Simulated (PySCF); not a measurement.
# Solver options tried on BCl3

The same problem is solved with other solver options, one edit a run.

Program: PySCF 2.14.0. Level of theory: each script names its method and basis. These are calculated values, not measurements.

3 further runs of the same task are left out: 3 that didn't finish. Runs told in other sessions of the task aren't counted.

### Step 1. The starting structure

BCl3: 4 atoms, charge 0, spin multiplicity 1.

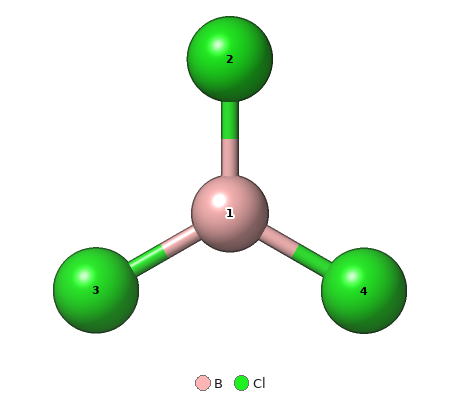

As it starts; boron pink, chlorine green; atoms are numbered from 1 in the order of the file.

### Step 2. The run that the others are compared with

input.py reads:

```python
from pyscf import gto, dft
from scipy.optimize import minimize

mol = gto.M(
    atom='B 0 0 0; Cl 1.7374 0 0; Cl -0.8687 1.5047 0; Cl -0.8687 -1.5047 0',
    basis='3-21g',
    charge=0,
    spin=0,
    verbose=4,
)
mf = dft.RKS(mol, xc='b3lyp5')
mf.kernel()
g = mf.nuc_grad_method()
g.grid_response = True
scan = g.as_scanner()
def energy_and_gradient(x):
    e, de = scan(mol.set_geom_(x.reshape(-1, 3), unit='bohr', inplace=False))
    print('step: E =', e, ' geometry (angstrom) =', (x*0.529177210903).round(5).tolist())
    return e, de.ravel()
res = minimize(energy_and_gradient, mol.atom_coords().ravel(), jac=True, method='BFGS', options={'gtol': 3e-4, 'maxiter': 30})
print(res.message)
mol_eq = mol.set_geom_(res.x.reshape(-1, 3), unit='bohr', inplace=False)
print('optimised geometry (angstrom)')
print(mol_eq.tostring('raw'))
print('orbital energies (hartree):', mf.mo_energy[..., max(0, mol.nelec[1]-3):mol.nelec[0]+3].round(4))
```

The run is started by

```sh
OMP_NUM_THREADS=1 python input.py
```

The log of this run is left out.

In short: at the starting geometry E(SCF) = -1398.587288 Eh, 7 cycles; the optimisation lowers the energy by 0.058 eV.

### Step 3. Level shift 0.3 hartree

Edit 1 changes level shift: none → 0.3 hartree.

Edit input.py of step 2 so:

```diff
@@ -11,2 +11,3 @@
 mf = dft.RKS(mol, xc='b3lyp5')
+mf.level_shift = 0.3
 mf.kernel()
```

The run is started by

```sh
OMP_NUM_THREADS=1 python input.py
```

The log of the run:

```text
PySCF version 2.14.0

[INPUT] verbose = 4
[INPUT] num. atoms = 4
[INPUT] num. electrons = 56
[INPUT] charge = 0
[INPUT] spin (= nelec alpha-beta = 2S) = 0
[INPUT] symmetry False subgroup None
[INPUT] Mole.unit = angstrom
[INPUT] Symbol           X                Y                Z      unit          X                Y                Z       unit  Magmom
[INPUT]  1 B      0.000000000000   0.000000000000   0.000000000000 AA    0.000000000000   0.000000000000   0.000000000000 Bohr   0.0
[INPUT]  2 Cl     1.737400000000   0.000000000000   0.000000000000 AA    3.283210168819   0.000000000000   0.000000000000 Bohr   0.0
[INPUT]  3 Cl    -0.868700000000   1.504700000000   0.000000000000 AA   -1.641605084410   2.843470899633   0.000000000000 Bohr   0.0
[INPUT]  4 Cl    -0.868700000000  -1.504700000000   0.000000000000 AA   -1.641605084410  -2.843470899633   0.000000000000 Bohr   0.0

nuclear repulsion = 230.124087818448
number of shells = 26
number of NR pGTOs = 96
number of NR cGTOs = 48
basis = 3-21g
ecp = {}

******** <class 'pyscf.dft.rks.RKS'> ********
method = RKS
initial guess = minao
damping factor = 0
level_shift factor = 0.3
DIIS = <class 'pyscf.scf.diis.CDIIS'>
diis_start_cycle = 1
diis_space = 8
diis_damp = 0
SCF conv_tol = 1e-09
SCF conv_tol_grad = None
SCF max_cycles = 50
direct_scf = True
direct_scf_tol = 1e-13
XC library pyscf.dft.libxc version 7.0.0
    S. Lehtola, C. Steigemann, M. J.T. Oliveira, and M. A.L. Marques.,  SoftwareX 7, 1–5 (2018)
XC functionals = b3lyp5
    P. A. M. Dirac.,  Math. Proc. Cambridge Philos. Soc. 26, 376 (1930)
    F. Bloch.,  Z. Phys. 57, 545 (1929)
    A. D. Becke.,  Phys. Rev. A 38, 3098 (1988)
    C. Lee, W. Yang, and R. G. Parr.,  Phys. Rev. B 37, 785 (1988)
    B. Miehlich, A. Savin, H. Stoll, and H. Preuss.,  Chem. Phys. Lett. 157, 200 (1989)
    S. H. Vosko, L. Wilk, and M. Nusair.,  Can. J. Phys. 58, 1200 (1980)
radial grids:
    Treutler-Ahlrichs [JCP 102, 346 (1995); DOI:10.1063/1.469408] (M4) radial grids

becke partition: Becke, JCP 88, 2547 (1988); DOI:10.1063/1.454033
pruning grids: <function nwchem_prune>
grids dens level: 3
symmetrized grids: False
atomic radii adjust function: <function treutler_atomic_radii_adjust>
small_rho_cutoff = 0
Set gradient conv threshold to 3.16228e-05
Initial guess from minao.
tot grids = 70688
init E= -1398.22817832761
  HOMO = -0.268169159088773  LUMO = 0.198139924637074  gap/eV = 12.68892
cycle= 1 E= -1398.45078500664  delta_E= -0.223  |g|= 0.577  |ddm|= 2.17
  HOMO = -0.32517084066922  LUMO = 0.102067332719652  gap/eV = 11.62574
cycle= 2 E= -1398.5475688348  delta_E= -0.0968  |g|= 0.379  |ddm|= 1.56
  HOMO = -0.333882699871372  LUMO = 0.217290491214632  gap/eV = 14.99819
cycle= 3 E= -1398.58201892103  delta_E= -0.0345  |g|= 0.128  |ddm|= 0.337
  HOMO = -0.327579692338556  LUMO = 0.228531271417872  gap/eV = 15.13255
cycle= 4 E= -1398.58678053583  delta_E= -0.00476  |g|= 0.039  |ddm|= 0.158
  HOMO = -0.32963085165518  LUMO = 0.226606654015417  gap/eV = 15.13599
cycle= 5 E= -1398.58724568424  delta_E= -0.000465  |g|= 0.0105  |ddm|= 0.0592
  HOMO = -0.32931318015261  LUMO = 0.226617190056124  gap/eV = 15.12764
cycle= 6 E= -1398.58728373172  delta_E= -3.8e-05  |g|= 0.00336  |ddm|= 0.0183
  HOMO = -0.329356062021294  LUMO = 0.22650967253224  gap/eV = 15.12588
cycle= 7 E= -1398.58728780654  delta_E= -4.07e-06  |g|= 0.00122  |ddm|= 0.00649
  HOMO = -0.329358707765022  LUMO = 0.226511344117904  gap/eV = 15.12599
cycle= 8 E= -1398.58728837183  delta_E= -5.65e-07  |g|= 0.00045  |ddm|= 0.0023
  HOMO = -0.329353951886521  LUMO = 0.226511783260384  gap/eV = 15.12588
cycle= 9 E= -1398.58728845348  delta_E= -8.16e-08  |g|= 0.000181  |ddm|= 0.000796
  HOMO = -0.329354532855493  LUMO = 0.226511047680269  gap/eV = 15.12587
cycle= 10 E= -1398.58728846727  delta_E= -1.38e-08  |g|= 7.46e-05  |ddm|= 0.000287
  HOMO = -0.32935435859922  LUMO = 0.226511100052319  gap/eV = 15.12587
cycle= 11 E= -1398.58728846973  delta_E= -2.46e-09  |g|= 3.14e-05  |ddm|= 0.000107
  HOMO = -0.329354083847307  LUMO = 0.22651126461968  gap/eV = 15.12587
cycle= 12 E= -1398.58728847018  delta_E= -4.56e-10  |g|= 1.37e-05  |ddm|= 4.15e-05
  HOMO = -0.329354324601304  LUMO = -0.0734863047180775  gap/eV = 6.96252
Extra cycle  E= -1398.58728847017  delta_E= 1.41e-11  |g|= 2.03e-05  |ddm|= 5.5e-05
converged SCF energy = -1398.58728847017
Create scanner for <class 'pyscf.grad.rks.Gradients'>
Create scanner for <class 'pyscf.dft.rks.RKS'>

WARN: Mole.unit (angstrom) is changed to bohr

New geometry
   1 B      0.000000000000   0.000000000000   0.000000000000 AA    0.000000000000   0.000000000000   0.000000000000 Bohr
   2 Cl     1.737400000000   0.000000000000   0.000000000000 AA    3.283210168819   0.000000000000   0.000000000000 Bohr
   3 Cl    -0.868700000000   1.504700000000   0.000000000000 AA   -1.641605084410   2.843470899633   0.000000000000 Bohr
   4 Cl    -0.868700000000  -1.504700000000   0.000000000000 AA   -1.641605084410  -2.843470899633   0.000000000000 Bohr

******** <class 'pyscf.scf.hf.RKS_Scanner'> ********
method = RKS_Scanner
initial guess = minao
damping factor = 0
level_shift factor = 0.3
DIIS = <class 'pyscf.scf.diis.CDIIS'>
diis_start_cycle = 1
diis_space = 8
diis_damp = 0
SCF conv_tol = 1e-09
SCF conv_tol_grad = None
SCF max_cycles = 50
direct_scf = True
direct_scf_tol = 1e-13
XC library pyscf.dft.libxc version 7.0.0
    S. Lehtola, C. Steigemann, M. J.T. Oliveira, and M. A.L. Marques.,  SoftwareX 7, 1–5 (2018)
XC functionals = b3lyp5
    P. A. M. Dirac.,  Math. Proc. Cambridge Philos. Soc. 26, 376 (1930)
    F. Bloch.,  Z. Phys. 57, 545 (1929)
    A. D. Becke.,  Phys. Rev. A 38, 3098 (1988)
    C. Lee, W. Yang, and R. G. Parr.,  Phys. Rev. B 37, 785 (1988)
    B. Miehlich, A. Savin, H. Stoll, and H. Preuss.,  Chem. Phys. Lett. 157, 200 (1989)
    S. H. Vosko, L. Wilk, and M. Nusair.,  Can. J. Phys. 58, 1200 (1980)
radial grids:
    Treutler-Ahlrichs [JCP 102, 346 (1995); DOI:10.1063/1.469408] (M4) radial grids

becke partition: Becke, JCP 88, 2547 (1988); DOI:10.1063/1.454033
pruning grids: <function nwchem_prune>
grids dens level: 3
symmetrized grids: False
atomic radii adjust function: <function treutler_atomic_radii_adjust>
small_rho_cutoff = 0
Set gradient conv threshold to 3.16228e-05
tot grids = 70688
init E= -1398.58728847017
  HOMO = -0.329353647440326  LUMO = 0.226507970377173  gap/eV = 15.12577
cycle= 1 E= -1398.58728847025  delta_E= -8.46e-11  |g|= 1.25e-05  |ddm|= 4.8e-05
  HOMO = -0.329354562281089  LUMO = -0.0734870930674548  gap/eV = 6.96251
Extra cycle  E= -1398.58728847022  delta_E= 3.18e-11  |g|= 1.6e-05  |ddm|= 3.88e-05
converged SCF energy = -1398.58728847022

******** <class 'pyscf.grad.rhf.Gradients_Scanner'> for <class 'pyscf.scf.hf.RKS_Scanner'> ********
unit = Eh/Bohr
grid_response = True
--------------- RKS_Scanner gradients ---------------
         x                y                z
0 B     0.0000414323     0.0000000000     0.0000000000
1 Cl    -0.0204763675    -0.0000000000     0.0000000000
2 Cl     0.0102174676    -0.0177144215    -0.0000000000
3 Cl     0.0102174676     0.0177144215    -0.0000000000
----------------------------------------------
step: E = -1398.5872884702221  geometry (angstrom) = [0.0, 0.0, 0.0, 1.7374, 0.0, 0.0, -0.8687, 1.5047, 0.0, -0.8687, -1.5047, 0.0]

WARN: Mole.unit (angstrom) is changed to bohr

New geometry
   1 B     -0.000021925010  -0.000000000000  -0.000000000000 AA   -0.000041432264  -0.000000000000  -0.000000000000 Bohr
   2 Cl     1.748235627039   0.000000000000  -0.000000000000 AA    3.303686536311   0.000000000000  -0.000000000000 Bohr
   3 Cl    -0.874106851015   1.514074068163   0.000000000000 AA   -1.651822552023   2.861185321134   0.000000000000 Bohr
   4 Cl    -0.874106851015  -1.514074068163   0.000000000000 AA   -1.651822552023  -2.861185321134   0.000000000000 Bohr

******** <class 'pyscf.scf.hf.RKS_Scanner'> ********
method = RKS_Scanner
initial guess = minao
damping factor = 0
level_shift factor = 0.3
DIIS = <class 'pyscf.scf.diis.CDIIS'>
diis_start_cycle = 1
diis_space = 8
diis_damp = 0
SCF conv_tol = 1e-09
SCF conv_tol_grad = None
SCF max_cycles = 50
direct_scf = True
direct_scf_tol = 1e-13
XC library pyscf.dft.libxc version 7.0.0
    S. Lehtola, C. Steigemann, M. J.T. Oliveira, and M. A.L. Marques.,  SoftwareX 7, 1–5 (2018)
XC functionals = b3lyp5
    P. A. M. Dirac.,  Math. Proc. Cambridge Philos. Soc. 26, 376 (1930)
    F. Bloch.,  Z. Phys. 57, 545 (1929)
    A. D. Becke.,  Phys. Rev. A 38, 3098 (1988)
    C. Lee, W. Yang, and R. G. Parr.,  Phys. Rev. B 37, 785 (1988)
    B. Miehlich, A. Savin, H. Stoll, and H. Preuss.,  Chem. Phys. Lett. 157, 200 (1989)
    S. H. Vosko, L. Wilk, and M. Nusair.,  Can. J. Phys. 58, 1200 (1980)
radial grids:
    Treutler-Ahlrichs [JCP 102, 346 (1995); DOI:10.1063/1.469408] (M4) radial grids

becke partition: Becke, JCP 88, 2547 (1988); DOI:10.1063/1.454033
pruning grids: <function nwchem_prune>
grids dens level: 3
symmetrized grids: False
atomic radii adjust function: <function treutler_atomic_radii_adjust>
small_rho_cutoff = 0
Set gradient conv threshold to 3.16228e-05
tot grids = 70688
init E= -1398.57063959823
  HOMO = -0.33217889450066  LUMO = 0.222989991798988  gap/eV = 15.10691
cycle= 1 E= -1398.58834264641  delta_E= -0.0177  |g|= 0.0044  |ddm|= 0.0341
  HOMO = -0.329963405577909  LUMO = 0.224732721108288  gap/eV = 15.09405
cycle= 2 E= -1398.58834973014  delta_E= -7.08e-06  |g|= 0.00212  |ddm|= 0.0153
  HOMO = -0.330031839167618  LUMO = 0.223975503787908  gap/eV = 15.07531
cycle= 3 E= -1398.5883512986  delta_E= -1.57e-06  |g|= 0.000445  |ddm|= 0.00248
  HOMO = -0.33010958786845  LUMO = 0.223987038917387  gap/eV = 15.07774
cycle= 4 E= -1398.58835141957  delta_E= -1.21e-07  |g|= 0.000182  |ddm|= 0.00116
  HOMO = -0.330069861422917  LUMO = 0.224026514830699  gap/eV = 15.07773
cycle= 5 E= -1398.58835144034  delta_E= -2.08e-08  |g|= 6.21e-05  |ddm|= 0.000524
  HOMO = -0.330070000247009  LUMO = 0.224025455827718  gap/eV = 15.07771
cycle= 6 E= -1398.58835144383  delta_E= -3.49e-09  |g|= 2.44e-05  |ddm|= 0.000224
  HOMO = -0.330070713364623  LUMO = 0.224024117230703  gap/eV = 15.07769
cycle= 7 E= -1398.58835144444  delta_E= -6.1e-10  |g|= 9.82e-06  |ddm|= 9.14e-05
  HOMO = -0.330070592341278  LUMO = -0.0759759944924038  gap/eV = 6.91427
Extra cycle  E= -1398.58835144457  delta_E= -1.28e-10  |g|= 3.06e-06  |ddm|= 5.22e-05
converged SCF energy = -1398.58835144457

******** <class 'pyscf.grad.rhf.Gradients_Scanner'> for <class 'pyscf.scf.hf.RKS_Scanner'> ********
unit = Eh/Bohr
grid_response = True
--------------- RKS_Scanner gradients ---------------
         x                y                z
0 B     0.0000250146    -0.0000000000     0.0000000000
1 Cl    -0.0142438194     0.0000000000    -0.0000000000
2 Cl     0.0071094024    -0.0123327563     0.0000000000
3 Cl     0.0071094024     0.0123327563    -0.0000000000
----------------------------------------------
step: E = -1398.5883514445675  geometry (angstrom) = [-2e-05, -0.0, -0.0, 1.74824, 0.0, -0.0, -0.87411, 1.51407, 0.0, -0.87411, -1.51407, 0.0]

WARN: Mole.unit (angstrom) is changed to bohr

New geometry
   1 B     -0.000065459910   0.000000000000  -0.000000000000 AA   -0.000123701301   0.000000000000  -0.000000000000 Bohr
   2 Cl     1.773025269151  -0.000000000000   0.000000000000 AA    3.350532170629  -0.000000000000   0.000000000000 Bohr
   3 Cl    -0.886479904621   1.535537736405  -0.000000000000 AA   -1.675204234664   2.901745775740  -0.000000000000 Bohr
   4 Cl    -0.886479904621  -1.535537736405   0.000000000000 AA   -1.675204234664  -2.901745775740   0.000000000000 Bohr

******** <class 'pyscf.scf.hf.RKS_Scanner'> ********
method = RKS_Scanner
initial guess = minao
damping factor = 0
level_shift factor = 0.3
DIIS = <class 'pyscf.scf.diis.CDIIS'>
diis_start_cycle = 1
diis_space = 8
diis_damp = 0
SCF conv_tol = 1e-09
SCF conv_tol_grad = None
SCF max_cycles = 50
direct_scf = True
direct_scf_tol = 1e-13
XC library pyscf.dft.libxc version 7.0.0
    S. Lehtola, C. Steigemann, M. J.T. Oliveira, and M. A.L. Marques.,  SoftwareX 7, 1–5 (2018)
XC functionals = b3lyp5
    P. A. M. Dirac.,  Math. Proc. Cambridge Philos. Soc. 26, 376 (1930)
    F. Bloch.,  Z. Phys. 57, 545 (1929)
    A. D. Becke.,  Phys. Rev. A 38, 3098 (1988)
    C. Lee, W. Yang, and R. G. Parr.,  Phys. Rev. B 37, 785 (1988)
    B. Miehlich, A. Savin, H. Stoll, and H. Preuss.,  Chem. Phys. Lett. 157, 200 (1989)
    S. H. Vosko, L. Wilk, and M. Nusair.,  Can. J. Phys. 58, 1200 (1980)
radial grids:
    Treutler-Ahlrichs [JCP 102, 346 (1995); DOI:10.1063/1.469408] (M4) radial grids

becke partition: Becke, JCP 88, 2547 (1988); DOI:10.1063/1.454033
pruning grids: <function nwchem_prune>
grids dens level: 3
symmetrized grids: False
atomic radii adjust function: <function treutler_atomic_radii_adjust>
small_rho_cutoff = 0
Set gradient conv threshold to 3.16228e-05
tot grids = 70688
init E= -1398.54962871679
  HOMO = -0.336640960618174  LUMO = 0.215683293853234  gap/eV = 15.02951
cycle= 1 E= -1398.5893731226  delta_E= -0.0397  |g|= 0.0102  |ddm|= 0.075
  HOMO = -0.331339098973898  LUMO = 0.220153586599518  gap/eV = 15.00688
cycle= 2 E= -1398.58941144424  delta_E= -3.83e-05  |g|= 0.00497  |ddm|= 0.0345
  HOMO = -0.331506302934521  LUMO = 0.218338075311856  gap/eV = 14.96203
cycle= 3 E= -1398.58942016543  delta_E= -8.72e-06  |g|= 0.00107  |ddm|= 0.0057
  HOMO = -0.331702389724712  LUMO = 0.218357002922608  gap/eV = 14.96788
cycle= 4 E= -1398.58942086481  delta_E= -6.99e-07  |g|= 0.000443  |ddm|= 0.00269
  HOMO = -0.331607418554299  LUMO = 0.218452009004741  gap/eV = 14.96788
cycle= 5 E= -1398.58942098963  delta_E= -1.25e-07  |g|= 0.000154  |ddm|= 0.00123
  HOMO = -0.331606477346481  LUMO = 0.21845089331852  gap/eV = 14.96782
cycle= 6 E= -1398.58942101136  delta_E= -2.17e-08  |g|= 6.12e-05  |ddm|= 0.000532
  HOMO = -0.331608303496484  LUMO = 0.218447513525087  gap/eV = 14.96778
cycle= 7 E= -1398.58942101527  delta_E= -3.91e-09  |g|= 2.5e-05  |ddm|= 0.00022
  HOMO = -0.331607443342338  LUMO = 0.21844734114435  gap/eV = 14.96775
cycle= 8 E= -1398.58942101597  delta_E= -7.06e-10  |g|= 1.1e-05  |ddm|= 8.85e-05
  HOMO = -0.331607904465594  LUMO = -0.0815522370989619  gap/eV = 6.80436
Extra cycle  E= -1398.58942101612  delta_E= -1.45e-10  |g|= 9e-06  |ddm|= 5.14e-05
converged SCF energy = -1398.58942101612

******** <class 'pyscf.grad.rhf.Gradients_Scanner'> for <class 'pyscf.scf.hf.RKS_Scanner'> ********
unit = Eh/Bohr
grid_response = True
--------------- RKS_Scanner gradients ---------------
         x                y                z
0 B    -0.0000015631     0.0000000000    -0.0000000000
1 Cl    -0.0012626164    -0.0000000000     0.0000000000
2 Cl     0.0006320898    -0.0011143062    -0.0000000000
3 Cl     0.0006320898     0.0011143062     0.0000000000
----------------------------------------------
step: E = -1398.5894210161189  geometry (angstrom) = [-7e-05, 0.0, -0.0, 1.77303, -0.0, 0.0, -0.88648, 1.53554, -0.0, -0.88648, -1.53554, 0.0]

WARN: Mole.unit (angstrom) is changed to bohr

New geometry
   1 B     -0.000067531172   0.000000000000  -0.000000000000 AA   -0.000127615420   0.000000000000  -0.000000000000 Bohr
   2 Cl     1.775455865708  -0.000000000000   0.000000000000 AA    3.355125332441  -0.000000000000   0.000000000000 Bohr
   3 Cl    -0.887694167268   1.537654484311  -0.000000000000 AA   -1.677498858510   2.905745849557  -0.000000000000 Bohr
   4 Cl    -0.887694167268  -1.537654484311   0.000000000000 AA   -1.677498858511  -2.905745849557   0.000000000000 Bohr

******** <class 'pyscf.scf.hf.RKS_Scanner'> ********
method = RKS_Scanner
initial guess = minao
damping factor = 0
level_shift factor = 0.3
DIIS = <class 'pyscf.scf.diis.CDIIS'>
diis_start_cycle = 1
diis_space = 8
diis_damp = 0
SCF conv_tol = 1e-09
SCF conv_tol_grad = None
SCF max_cycles = 50
direct_scf = True
direct_scf_tol = 1e-13
XC library pyscf.dft.libxc version 7.0.0
    S. Lehtola, C. Steigemann, M. J.T. Oliveira, and M. A.L. Marques.,  SoftwareX 7, 1–5 (2018)
XC functionals = b3lyp5
    P. A. M. Dirac.,  Math. Proc. Cambridge Philos. Soc. 26, 376 (1930)
    F. Bloch.,  Z. Phys. 57, 545 (1929)
    A. D. Becke.,  Phys. Rev. A 38, 3098 (1988)
    C. Lee, W. Yang, and R. G. Parr.,  Phys. Rev. B 37, 785 (1988)
    B. Miehlich, A. Savin, H. Stoll, and H. Preuss.,  Chem. Phys. Lett. 157, 200 (1989)
    S. H. Vosko, L. Wilk, and M. Nusair.,  Can. J. Phys. 58, 1200 (1980)
radial grids:
    Treutler-Ahlrichs [JCP 102, 346 (1995); DOI:10.1063/1.469408] (M4) radial grids

becke partition: Becke, JCP 88, 2547 (1988); DOI:10.1063/1.454033
pruning grids: <function nwchem_prune>
grids dens level: 3
symmetrized grids: False
atomic radii adjust function: <function treutler_atomic_radii_adjust>
small_rho_cutoff = 0
Set gradient conv threshold to 3.16228e-05
tot grids = 70688
init E= -1398.58556626107
  HOMO = -0.332264267398852  LUMO = 0.217600309952466  gap/eV = 14.96258
cycle= 1 E= -1398.58942995558  delta_E= -0.00386  |g|= 0.00103  |ddm|= 0.0071
  HOMO = -0.331722475298971  LUMO = 0.218083169337197  gap/eV = 14.96097
cycle= 2 E= -1398.58943033837  delta_E= -3.83e-07  |g|= 0.000501  |ddm|= 0.00342
  HOMO = -0.331740491544158  LUMO = 0.217897899493965  gap/eV = 14.95642
cycle= 3 E= -1398.58943042632  delta_E= -8.79e-08  |g|= 0.000109  |ddm|= 0.000563
  HOMO = -0.331760668055297  LUMO = 0.217898577082278  gap/eV = 14.95699
cycle= 4 E= -1398.5894304334  delta_E= -7.09e-09  |g|= 4.49e-05  |ddm|= 0.000266
  HOMO = -0.331751198685838  LUMO = 0.217907959732312  gap/eV = 14.95699
cycle= 5 E= -1398.58943043466  delta_E= -1.25e-09  |g|= 1.54e-05  |ddm|= 0.000122
  HOMO = -0.33175104006114  LUMO = 0.217907968352213  gap/eV = 14.95698
cycle= 6 E= -1398.58943043487  delta_E= -2.13e-10  |g|= 6.1e-06  |ddm|= 5.3e-05
  HOMO = -0.331751301013573  LUMO = -0.0820927048148028  gap/eV = 6.79356
Extra cycle  E= -1398.58943043492  delta_E= -4.66e-11  |g|= 9.9e-07  |ddm|= 3.31e-05
converged SCF energy = -1398.58943043492

******** <class 'pyscf.grad.rhf.Gradients_Scanner'> for <class 'pyscf.scf.hf.RKS_Scanner'> ********
unit = Eh/Bohr
grid_response = True
--------------- RKS_Scanner gradients ---------------
         x                y                z
0 B     0.0000004377     0.0000000000     0.0000000000
1 Cl    -0.0000807438    -0.0000000000     0.0000000000
2 Cl     0.0000401530    -0.0000875486    -0.0000000000
3 Cl     0.0000401530     0.0000875486    -0.0000000000
----------------------------------------------
step: E = -1398.5894304349172  geometry (angstrom) = [-7e-05, 0.0, -0.0, 1.77546, -0.0, 0.0, -0.88769, 1.53765, -0.0, -0.88769, -1.53765, 0.0]
Optimization terminated successfully.

WARN: Mole.unit (angstrom) is changed to bohr

New geometry
   1 B     -0.000067531172   0.000000000000  -0.000000000000 AA   -0.000127615420   0.000000000000  -0.000000000000 Bohr
   2 Cl     1.775455865708  -0.000000000000   0.000000000000 AA    3.355125332441  -0.000000000000   0.000000000000 Bohr
   3 Cl    -0.887694167268   1.537654484311  -0.000000000000 AA   -1.677498858510   2.905745849557  -0.000000000000 Bohr
   4 Cl    -0.887694167268  -1.537654484311   0.000000000000 AA   -1.677498858511  -2.905745849557   0.000000000000 Bohr
optimised geometry (angstrom)
B          -0.00006753        0.00000000       -0.00000000
Cl          1.77545587       -0.00000000        0.00000000
Cl         -0.88769417        1.53765448       -0.00000000
Cl         -0.88769417       -1.53765448        0.00000000
orbital energies (hartree): [-0.3561 -0.3561 -0.3294 -0.0735  0.0368  0.1268]
```

Wall time 22 s (1 thread of Arm Neoverse N1, shared host); peak memory 0.32 GiB.

Result: at the starting geometry E(SCF) = -1398.587288 Eh (no change), 12 cycles; the optimisation lowers the energy by 0.058 eV.

Along the way:

| step | energy from step 1 (hartree) |
| --- | --- |
| 1 | 0.000000 |
| 2 | -0.001063 |
| 3 | -0.002133 |
| 4 | -0.002142 |

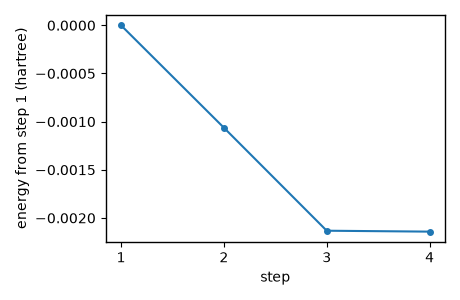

Energy along the relaxation.

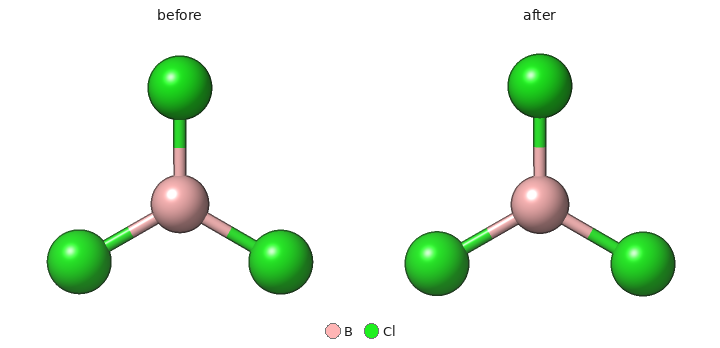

Before and after, at one scale.

Distances of close pairs at the start and the end, largest changes first:

| bond | before (Å) | after (Å) | change (Å) |
| --- | --- | --- | --- |
| B1–Cl2 | 1.737 | 1.776 | +0.038 |
| B1–Cl3 | 1.737 | 1.775 | +0.038 |
| B1–Cl4 | 1.737 | 1.775 | +0.038 |

[end of part 1 of 3]
